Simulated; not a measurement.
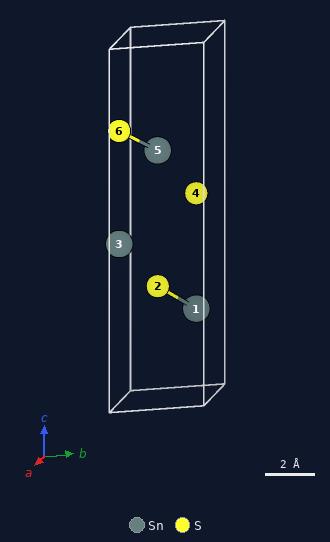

The input geometry (ball-and-stick view of the cell of the calculation, with the vacuum cut short, seen slightly off an axis; atoms are numbered from 1 in the order of the input). An atom can appear more than once, as a periodic image.

## Single-point calculation, with input and output: SnS

System: SnS (slab, 6 atoms in the cell).
Method: DFT PBEsol, scalar-relativistic, plane waves, PAW, no spin polarisation.

The structure derives from an entry of the Crystallography Open Database. It belongs to a series of runs on one base structure; here: the substrate alone at its places in the stack. Figures and captions count atoms from 1; the log counts them from 0 in places.

The input
```yaml
crystal:
  lattice:
    - [4.0583734772, 0.0, 0.0]
    - [-2.0291867386, 3.5146545293, 0.0]
    - [0.0, 0.0, 32.3726251003]
  atoms:
    - { symbol: Sn, position: [0.2477635994, 0.7522644948, 0.2122804825] }
    - { symbol: S, position: [0.5812919276, 0.4187360774, 0.2538588608] }
    - { symbol: Sn, position: [-0.0852887438, 0.0853165242, 0.3211485517] }
    - { symbol: S, position: [0.248230906, 0.7517968494, 0.3621161548] }
    - { symbol: Sn, position: [0.5821181926, 0.4179092975, 0.430304867] }
    - { symbol: S, position: [-0.0843128425, 0.0843402553, 0.4679508329] }
basis:
  ecutwfc: 420
kpoints:
  mp_grid: { grid: [9, 9, 1] }
hamiltonian:
  xc: pbesol
scf:
  occupations: { method: gaussian, width: 0.05 }
output:
  forces: true
  stress: true
  eigenvalues: true
  write_density: true
  write_potential: true
  elf: true
  volumetric_format: npy
efield:
  axis: 3
  dipole_correction: true
  ramp_width: 0.04
```

Hardware: 4 threads of Intel Xeon (Granite Rapids), 192 GiB of memory available, shared host.

Launch command:
```bash
dft run input.yaml --threads 4 --pin off --max-ram 10240MiB --backend cpu --events-out ev --progress --plain --runs-dir out
```

Output
```
Warning: the atoms were moved onto the symmetric positions of the space group found under crystal.symmetry.tolerance 1.0e-5 (fractional; no operation is sought that the atoms, as they stand in a round, miss by more than twice it, and no atom is moved by as much as it), and the run uses the moved positions. Before a round's move an operation carried an atom to 1.39e-6 Å from where it should land, the largest such distance. Atom 5 (counting from 0) moved farthest, by 6.97e-7 Å; the longest move in fractions of the cell, of whichever atom, is 0.02 of the tolerance, in 1 round. To run the atoms as typed, lower crystal.symmetry.tolerance until the operations that they miss are no longer found, or set crystal.symmetry.detect: false (a key that needs symmetry detection or time reversal refuses this as the deck is read). The positions used, in the order of the run's atom list: position: [0.24776343045833332, 0.7522643258583334, 0.2122804825]; position: [0.5812918032583334, 0.41873595305833333, 0.2538588608]; position: [-0.08528875584166669, 0.08531651215833332, 0.3211485517]; position: [0.24823090645833334, 0.7517968498583334, 0.3621161548]; position: [0.5821183257083333, 0.41790943060833335, 0.430304867]; position: [-0.08431267074166664, 0.08434042705833336, 0.4679508329]; The lattice was moved too: crystal.lattice keeps the space group found at crystal.symmetry.tolerance 1.0e-5 only nearly: the operation that it misses by the most changes a squared length by the fraction 9.18e-14. The run uses the lattice that is a stretch of the typed one, with no rotation, onto the one that keeps every operation to a double's rounding (on a very oblique basis the stretch itself rounds by more); the deck's lattice vector that moved farthest moved by 9.32e-14 Å. To run the lattice as typed, set crystal.symmetry.detect: false, as for the atoms. crystal.lattice made exact, in Å and degrees: [[4.058373477199919, -4.6498120330868384e-14, 0.0], [-2.0291867386, 3.514654529300093, 0.0], [0.0, 0.0, 32.3726251003]]. Pasted over the deck's crystal.lattice, beside positions in fractional coordinates, it runs the same cell (given as lengths and angles, that cell in the form's own orientation, a rigid turn of the misfit's size from the one run here, for which a checkpoint.post_process_only pass over this run's state can be refused: where this run relaxes nothing, give such a pass this deck's own crystal.lattice, as typed; behind a relaxation, as crystal.lattice, the state's own cell, identity.cell in its checkpoint.json), and a matrix so pasted ends this notice, except on a very skew basis of the lattice, where the rounding of the pasted numbers themselves can read as a misfit: the cell is then moved again, and that move is told again. The lattice as run is in this notice's lattice.as_run_ang field (Run.prep()["deck_notices"] in Python, the deck_notice line of an events file, deck_notices of dft run --dry-run=json, or deck_notices in record.json in the deck's checkpoint.write directory).
Engine: dft, x86_64-unknown-linux-gnu
Pseudopotentials: kind: paw
Pseudopotential: Sn, paw, valence charge 14, recommended cutoff 420 eV (normal), Sn.paw
Pseudopotential: S, paw, valence charge 6, recommended cutoff 420 eV (normal), S.paw
Functional definition: PBEsol
  exchange = pbesol_x
  correlation = pbesol_c
Crystal: 6 atoms, lattice volume = 461.756 Å³
Basis set: ecut = 420 eV, 9025 PW (Γ), exchange–correlation on 60×60×450 points (8 copies of the dense FFT grid, shifted against one another)
Bands: 36, of which v1, the nominal top of the filled ones, is band 30 counted from 1 (29 counted from 0)
Symmetry: 2 space group operations
Space group: Cm (ITA 8), of the structure as read, at distance tolerance 7.7e-5 Å
k-points: 25 of 81 (time reversal used)
Non-local potential: Sn, projectors of the file, l = 0: 2, l = 1: 2, l = 2: 2, l = 3: 2
Non-local potential: S, projectors of the file, l = 0: 2, l = 1: 2, l = 2: 2
PAW form: soft (Blöchl's): semilocal exchange-correlation on the pseudo side does not see the compensation charge
PAW frozen core: Sn, regenerated for the run's functional, and the local potential with it (the file was generated under x = pbe(κ = 0.804, μ = 0.2195149727645171), c = pbe(β = 0.06672455060314922))
PAW frozen core: S, regenerated for the run's functional, and the local potential with it (the file was generated under x = pbe(κ = 0.804, μ = 0.2195149727645171), c = pbe(β = 0.06672455060314922))
PAW one-centre angular grid: Sn, 590 points (default); XC on 64 Gauss nodes
PAW one-centre angular grid: S, 110 points (default); XC on 64 Gauss nodes
Initial density: superposition of atomic densities (neutral atoms: chi_scale 0, normalization atom), corrected by the library's trained network
Initial wavefunctions: pseudopotential atomic-orbital guess
Functional: x = pbesol(κ = 0.804, μ = 0.12345679012345678), c = pbesol(β = 0.046)
SCF iter   1: F=—  HF=-20505.726949 eV  |F-HF|=—  |Δ(HF+E_count)|=         —  Δρ=3.93e-3  dr2=1.95e-1  ethr=1.77e-3  p=-0.159 e·Å  D=-6.24e-2 V/Å  ΔV_dip=2.02 eV  dr2_dipole=1.24e-2  V_vac-E_F(+/−)=5.49/3.47 eV  ⟨swp⟩=9.0  Hψ=4342  notcnv=0
efield: sawtooth ramp at fractional position 0.8201 (placed from the atoms, in the widest stretch of the axis that holds none; the zero of the levels goes with the place), width 0.0400; the density the first Hamiltonian is built on has a dipole p = -0.159 e·Å; the dipole correction subtracts the counter field D = -6.24e-2 V/Å, which shifts the + side's vacuum level by +2.02 eV against the − side's; the planar-averaged density in the ramp window peaks in size at 8.9e-7 e/Å³
preconditioner: auto → LDOS  [metal: Δε(μ)=0.047 eV  Ē_g=7.850 eV  σ=0.050 eV  W_gap=0.49  n_scr=62 (ndim 8)  ℏωp=9.5 eV  f_vac=0.630  D(μ)=3.80/eV (n_scr^D=12)  β→1.0]
SCF iter   2: F=—  HF=-20505.693086 eV  |F-HF|=—  |Δ(HF+E_count)|=   3.39e-2  Δρ=2.01e-3  dr2=4.23e-2  ethr=3.25e-4  p=-0.171 e·Å  D=-6.68e-2 V/Å  ΔV_dip=2.16 eV  dr2_dipole=1.70e-3  V_vac-E_F(+/−)=5.75/3.59 eV  ⟨swp⟩=3.0  Hψ=1621  notcnv=0  defer=35
SCF iter   3: F=—  HF=-20505.686779 eV  |F-HF|=—  |Δ(HF+E_count)|=   6.31e-3  Δρ=1.02e-3  dr2=1.08e-2  ethr=7.04e-5  p=-0.175 e·Å  D=-6.85e-2 V/Å  ΔV_dip=2.22 eV  dr2_dipole=4.06e-4  V_vac-E_F(+/−)=5.77/3.55 eV  ⟨swp⟩=2.1  Hψ=1372  notcnv=0  defer=35
SCF iter   4: F=—  HF=-20505.685150 eV  |F-HF|=—  |Δ(HF+E_count)|=   1.63e-3  Δρ=5.69e-4  dr2=3.80e-3  ethr=1.80e-5  p=-0.176 e·Å  D=-6.88e-2 V/Å  ΔV_dip=2.23 eV  dr2_dipole=9.44e-5  V_vac-E_F(+/−)=5.79/3.56 eV  ⟨swp⟩=2.0  Hψ=1093  notcnv=0  defer=35
SCF iter   5: F=—  HF=-20505.684691 eV  |F-HF|=—  |Δ(HF+E_count)|=   4.59e-4  Δρ=3.17e-4  dr2=1.33e-3  ethr=6.33e-6  p=-0.176 e·Å  D=-6.91e-2 V/Å  ΔV_dip=2.24 eV  dr2_dipole=8.10e-9  V_vac-E_F(+/−)=5.80/3.56 eV  ⟨swp⟩=2.0  Hψ=1107  notcnv=0  defer=35
SCF iter   6: F=—  HF=-20505.684432 eV  |F-HF|=—  |Δ(HF+E_count)|=   2.60e-4  Δρ=6.75e-5  dr2=6.86e-5  ethr=2.22e-6  p=-0.177 e·Å  D=-6.93e-2 V/Å  ΔV_dip=2.24 eV  dr2_dipole=5.01e-6  V_vac-E_F(+/−)=5.80/3.56 eV  ⟨swp⟩=2.1  Hψ=1160  notcnv=0  defer=35
SCF iter   7: F=—  HF=-20505.684405 eV  |F-HF|=—  |Δ(HF+E_count)|=   2.67e-5  Δρ=2.68e-5  dr2=9.07e-6  ethr=1.14e-7  p=-0.177 e·Å  D=-6.92e-2 V/Å  ΔV_dip=2.24 eV  dr2_dipole=5.27e-7  V_vac-E_F(+/−)=5.80/3.56 eV  ⟨swp⟩=2.0  Hψ=1404  notcnv=0  defer=35
SCF iter   8: F=—  HF=-20505.684404 eV  |F-HF|=—  |Δ(HF+E_count)|=   1.05e-6  Δρ=7.62e-6  dr2=1.12e-6  ethr=1.51e-8  p=-0.176 e·Å  D=-6.91e-2 V/Å  ΔV_dip=2.24 eV  dr2_dipole=3.09e-8  V_vac-E_F(+/−)=5.80/3.56 eV  ⟨swp⟩=2.0  Hψ=1352  notcnv=0  defer=35
SCF iter   9: F=—  HF=-20505.684404 eV  |F-HF|=—  |Δ(HF+E_count)|=   3.74e-8  Δρ=2.56e-6  dr2=1.30e-7  ethr=1.86e-9  p=-0.176 e·Å  D=-6.91e-2 V/Å  ΔV_dip=2.24 eV  dr2_dipole=2.14e-8  V_vac-E_F(+/−)=5.80/3.56 eV  ⟨swp⟩=2.0  Hψ=1320  notcnv=0  defer=35
SCF iter  10: F=-20505.684404 eV  HF=-20505.684404 eV  |F-HF|=1.51e-8  |Δ(HF+E_count)|=   1.80e-8  Δρ=1.24e-6  dr2=3.00e-8  ethr=1.67e-10  p=-0.176 e·Å  D=-6.91e-2 V/Å  ΔV_dip=2.24 eV  dr2_dipole=4.78e-9  V_vac-E_F(+/−)=5.79/3.56 eV  ⟨swp⟩=17.8  Hψ=7155  notcnv=0
SCF 1 converged in 10 iterations: F = -20505.684404 eV  dr2 = 3.00e-8
  greatest PAW one-centre occupation: 0.992 electrons in one spin orbital (limit 2), on the Sn atom at site 2 (counted from 0), in its partial waves of l = 2
```

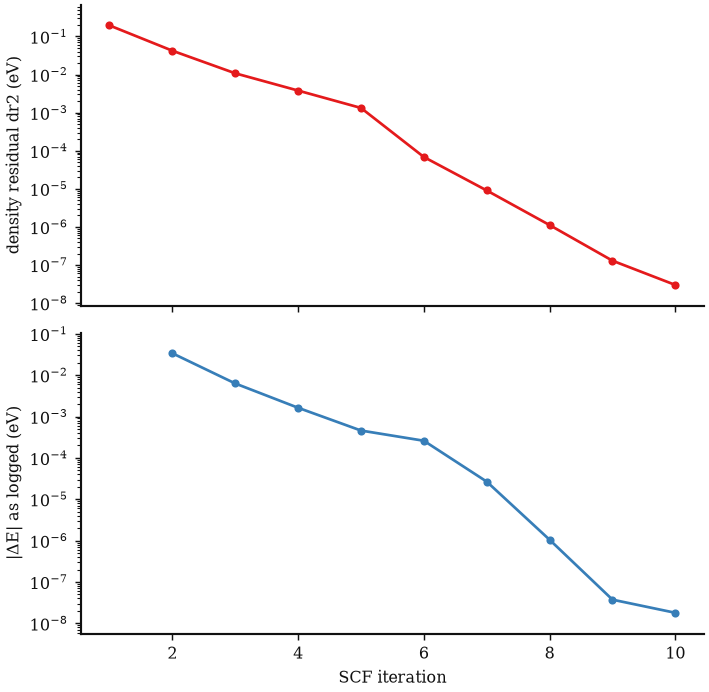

Convergence of the self-consistent field: density residual dr2 and size of the energy change against the SCF iteration. The residual falls at every step.

```
WARN: The input density's exchange-correlation potential varies sharply where the density is thin. Do not read a vacuum level from v_tot or v_xc, or from such a field of the output density. On a cell that repeats whose density bears no net charge and no dipole along the vacuum's axis use v_es (v_loc + v_h of the components); under efield.dipole_correction with no amplitude use v_es + v_field, which holds any external_charges[].barrier, or the levels of the report's work_function block, which leave it out; under a non-zero efield.amplitude the vacuum is tilted and has no level; on a cell that repeats and bears such a dipole with no correction it is tilted too, and efield.dipole_correction with no amplitude gives each side of its ramp a level where efield: is served; in a cell that repeats whose density bears a net charge (total_charge, or a fill off its count) it is curved and has none; of a slab under crystal.periodic whose density bears no net charge use v_es, which has a level on each side, short of where the two are joined; of another it falls or rises all the way out and has none; of a slab beside external_charges read slab_vacuum_level instead, which it has where they leave it neutral. The grid or the basis barely resolves most such structure, and the values can differ between equally converged runs; as a rule a tighter scf.convergence.dr2_threshold does not remove it. Where the density itself ripples (under the LDA too) a higher basis.ecutwfc lessens it. The files hold the spikes' plane waves up to the density's cutoff. Files: v_tot and the like, and their columns of v_z.tsv (output.write_potential); v_xc and the like, and their columns of v_comp_z.tsv (output.write_potential_components); where files of the output density stand in their place, no point of their own thin density is over the threshold below, and this is of outcome.potential() and, of a run that writes arrays (npy), the arrays of these names. Measured: with its Gaussian average of σ = 0.25 Å subtracted twice, the exchange-correlation potential is over 0.1 eV at 7 of the grid points where the equally averaged density (valence and model cores) is under 1e-3 e/Å³, and 0.212 eV at the most among them, at an averaged density of 2.5e-7 e/Å³. See output.write_potential in the manual, Limitations
SCF converged after 10 iterations
Free energy (F): -20505.684404 eV
Harris-Foulkes:  -20505.684404 eV  (|F-HF|=1.51e-8)
Internal energy: -20505.678780 eV  (E = F + TS)
E sigma→0 (E₀):  -20505.681592 eV
Entropy (-TS):   -0.005624 eV (-0.937 meV/atom)
Fermi energy:    -0.471621 eV
Dipole field:    D = -0.069028 V/Å  (p = -0.176148 e·Å, saw-weighted, corrected)
Work function:   Φ+ = 5.7935 eV   Φ− = 3.5589 eV
Levels:          The Fermi level and band energies are counted from a zero that moves with the ramp; work functions are not
--- Per-component energies (eV) ---
  E_band       = -850.151657
  E_kinetic    = 872.163719
  E_local      = -60880.257231  (includes V_loc(G=0)·N_el)
  E_nonlocal   = -6.029310
  E_hartree    = 30390.662733
  E_xc         = -1424.551087
  E_vxc        = -549.813383  (∫ρ·V_xc dr)
  E_paw        = -13940.108819  (= ΣΔE_a)
  E_vpaw       = -1066.620700  (= ΣTr[D̂ρ^β])
  E_aug_tail   = 0.000003  (compensation charges beyond the density's cutoff)
  E_efield     = 0.006080  (sawtooth field / dipole correction)
  E_vefield    = -0.906517  (∫n·V_field dr)
  E_ewald      = 24481.394763
  E_core_change = 1.040367  (= ΣΔE_core)
  E_smearing   = -0.005624  (= −TS)
  E_closure    = 0.000000  (closes the sum)
  Σ components = -20505.684404   (vs F -20505.684404, Δ=0.00e0)
--- Forces (eV/Å), atoms counted from 1 ---
  atom   1  Sn     0.00290740    -0.00167859     0.03349955
  atom   2  S     -0.00162014     0.00093539    -0.02238069
  atom   3  Sn     0.00244718    -0.00141288     0.05180308
  atom   4  S     -0.00054970     0.00031737    -0.03747018
  atom   5  Sn     0.00394334    -0.00227669    -0.17345047
  atom   6  S     -0.00712818     0.00411545     0.14798367
  max |Σ_I F_I| component: 1.50e-5 eV/Å
--- Stress (GPa, compression-positive) ---
       -1.121245       0.004545      -0.009502
        0.004545      -1.115997       0.005486
       -0.009502       0.005486      -0.009920
  P = ⅓ Tr σ = -0.7491 GPa (-7.491 kbar)
--- Band table (eV; the first three rows and the last of 25) ---
  k-point 0: bands = ["-22.6763", "-22.6762", "-22.6252", "-22.6252", "-22.6232", "-22.0975", "-22.0974", "-22.0674", "-22.0619", "-22.0619", "-21.5338", "-21.5338", "-21.5060", "-21.4966", "-21.4966", "-14.8398", "-14.1757", "-13.3516", "-8.3032", "-7.0439", "-5.7245", "-3.6790", "-3.6750", "-3.0841", "-3.0791", "-2.7374", "-2.3600", "-2.3546", "-1.6215", "-0.8751", "-0.7086", "1.3046", "1.4221", "1.4258", "2.4116", "2.4174"]
  k-point 1: bands = ["-22.6777", "-22.6733", "-22.6273", "-22.6255", "-22.6210", "-22.0994", "-22.0947", "-22.0659", "-22.0631", "-22.0620", "-21.5365", "-21.5310", "-21.5038", "-21.4979", "-21.4965", "-14.7545", "-14.0933", "-13.2715", "-8.2308", "-7.1091", "-6.0066", "-4.1272", "-3.8164", "-3.4655", "-3.2003", "-2.9315", "-2.5521", "-2.4594", "-1.4021", "-0.5019", "-0.3438", "0.7200", "1.6006", "1.6627", "2.2524", "2.5471"]
  k-point 2: bands = ["-22.6817", "-22.6659", "-22.6319", "-22.6261", "-22.6160", "-22.1048", "-22.0877", "-22.0685", "-22.0621", "-22.0594", "-21.5435", "-21.5246", "-21.5029", "-21.4963", "-21.4957", "-14.5193", "-13.8678", "-13.0535", "-8.0950", "-7.4162", "-6.5837", "-4.9572", "-4.1288", "-4.1178", "-3.4748", "-3.1050", "-2.7011", "-2.6361", "-1.7302", "-0.6086", "0.0546", "1.0849", "1.5146", "1.8652", "2.4094", "2.5346"]
  k-point 24: bands = ["-22.6904", "-22.6526", "-22.6393", "-22.6268", "-22.6064", "-22.1165", "-22.0774", "-22.0751", "-22.0594", "-22.0493", "-21.5571", "-21.5160", "-21.5086", "-21.4907", "-21.4854", "-13.9675", "-13.3536", "-12.5629", "-8.7414", "-8.0286", "-7.2992", "-5.5395", "-4.6089", "-4.5082", "-3.9120", "-3.7029", "-3.0976", "-3.0700", "-2.2927", "-0.9956", "-0.4705", "1.0982", "1.3939", "1.7875", "2.2299", "2.8359"]
```

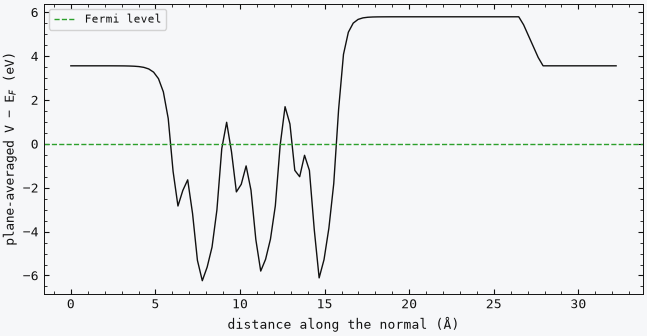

Plane average of the electrostatic potential energy of an electron across the cell, from the Fermi level. The vacuum level lies 5.79 eV above the Fermi level on the upper side and 3.56 eV on the lower.

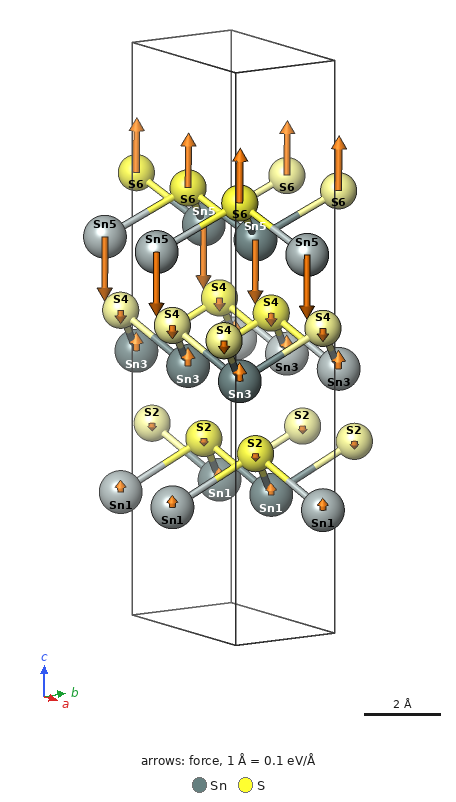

Forces on the atoms as orange arrows (ball-and-stick view of the 2 × 1 repeat of the cell, with the vacuum cut short, seen slightly off an axis; neighbours outside the cell are drawn fainter; atoms are numbered from 1 in the order of the input). The largest act on Sn5 (0.17 eV/Å); S6 (0.15 eV/Å). The geometry is not a stationary point of this energy.

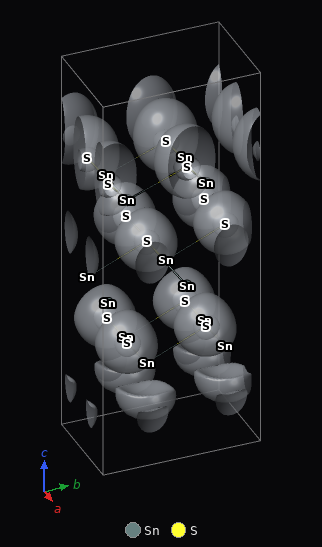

Isosurface of the ELF at 0.65 (grey), seen slightly off an axis. Core shells and regions of very low density are left out. Sticks mark near contacts. Profiles from the grid: Sn–S (2.64 Å): the ELF is about 0.50 at the midpoint (a polar contact without a shared pair, in a metal). Sn–S (2.69 Å): the ELF is about 0.50 at the midpoint (a polar contact without a shared pair, in a metal). Core electrons are frozen (PAW), so the fields are smoothed inside the atomic spheres.

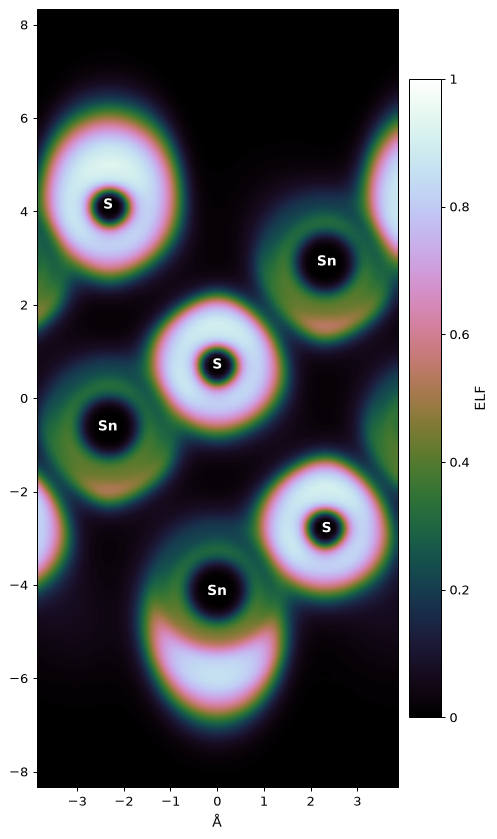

ELF on the (110) plane of the calculation cell, a cut from vacuum to vacuum. Atoms in the plane: Sn and S. Sn–S (2.69 Å): the ELF is about 0.50 at the midpoint; no shared pair; the contact is polar.

Key numbers

```csv
quantity,value
outcome,converged
electrons treated,60
free energy,−20505.6844 eV
"work function, top face",5.79 eV
"work function, bottom face",3.56 eV
Fermi energy,−0.472 eV
gap on the k-point mesh,none (metallic)
work function (upper face),5.79 eV
largest force (length of the vector),0.174 eV/Å
wall time,7.5 s (CPU time 28 s)
peak memory,0.97 GiB
```

The program warns: the structure was made exactly symmetric; the exchange-correlation potential is rough where the density is thin.
